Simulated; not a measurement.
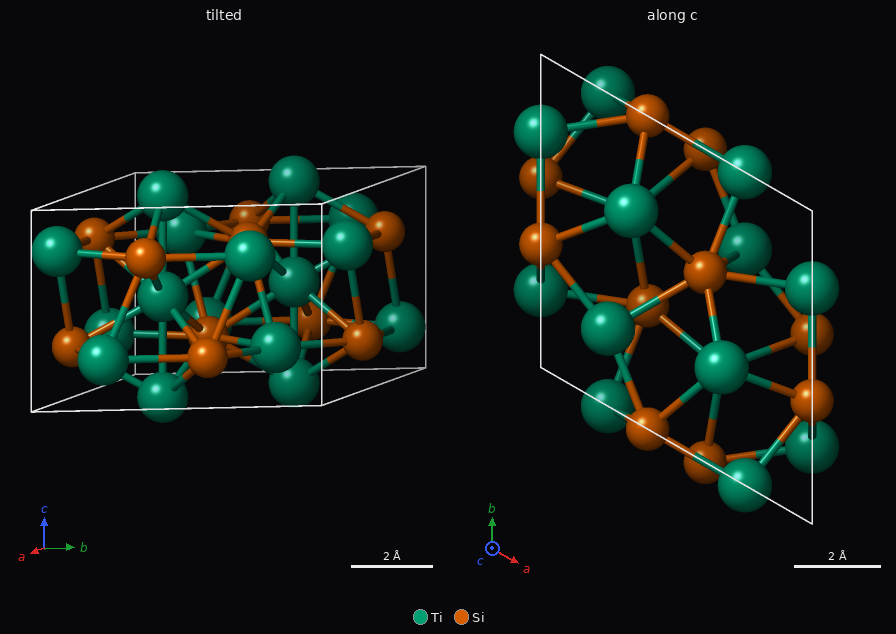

Crystal structure, ball-and-stick style, seen slightly off an axis and along the c axis. The parallelepiped is the conventional unit cell.

The cell is given by a = 7.313 Å, b = 7.313 Å, c = 5.057 Å, α = 90.00°, β = 90.00°, γ = 120.00°.

Determine the stoichiometry.

Ti5Si3. The cell holds 10 Ti, 6 Si, counting shared atoms by their share.

Which space group does it belong to?

P6_3/mcm (No. 193), with Ti on 4d, Ti on 6g and Si on 6g.

Is the bonded network molecular, chain-like, layered or three-dimensional?

The bonds build a three-dimensional framework.

Starting structure: a structure as deposited in the Crystallography Open Database. The cell was then strained or its atoms displaced on purpose. The atoms were relaxed in a fixed cell with DFT, PBE, plane-wave PAW, scalar-relativistic, frozen cores.

At this level of theory the cell isn't at rest (compressed, at 9 GPa), so its distances can differ from those at equilibrium, the more so the softer the solid.

Time and hardware: the run behind this (16 atoms in its input) needed 21 s on 4 threads of Intel Xeon 6975P-C (Granite Rapids), with a peak memory of 1.1 GiB. The host was shared, so the time is rough. The program was a development build.
